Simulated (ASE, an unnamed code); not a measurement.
The Lowdin charge (valence less population) computed for KSrCO3F(011) slab.

Method: Kohn-Sham DFT, PBE, PAW (set soft_2), plane waves (unnamed code). Settings: cutoff 420 eV, 2×1×1 k-mesh, Gaussian occupations, smearing width 0.05 eV. The program's warnings: xc potential rough in thin density.

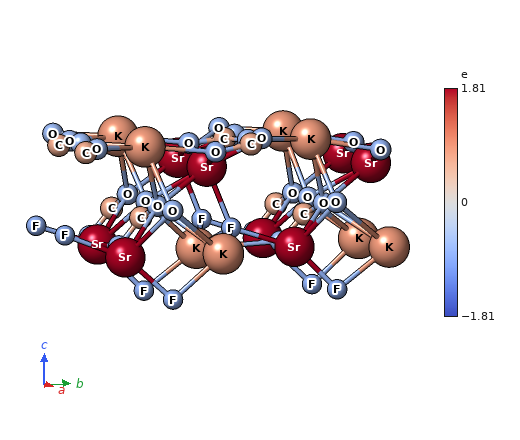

Atoms coloured by Lowdin charge (valence less population).

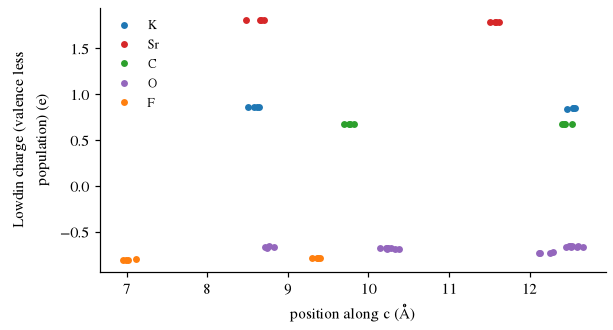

Lowdin charge (valence less population) along the cell.

Q: Describe the result.

Electrons move towards the most electronegative element, F, which turns negative. Of the Lowdin charge (valence less population) by atom, the largest in size is 1.81 e, on Sr30; means by element: K 0.85, Sr 1.80, C 0.67, O -0.68, F -0.79.

Measured cost of this study's runs, whether or not they are used above (KSrCO3F, 56 atoms), on shared hosts:

| program | run | level | k-mesh | cutoff | hardware | runs | wall time |
| --- | --- | --- | --- | --- | --- | --- | --- |
| ASE | building the cell | – | – | – | 1 thread of Intel Xeon at 2.80GHz (Skylake/Cascade Lake) | 1 | 1.9 s |
| unnamed code | SCF and DOS | PBE | 2×1×1 | 420 eV | 8 threads of Arm Neoverse V2 | 2 | 29 to 31 s each |
| unnamed code | relaxation of atoms | PBE | 2×1×1 | 420 eV | 8 threads of Arm Neoverse V2 | 1 | 3 min |

[Hosts, paths, dates, database ids (printed as entryN), source tags and the programs' standing remarks are cut or masked in the printed files.]
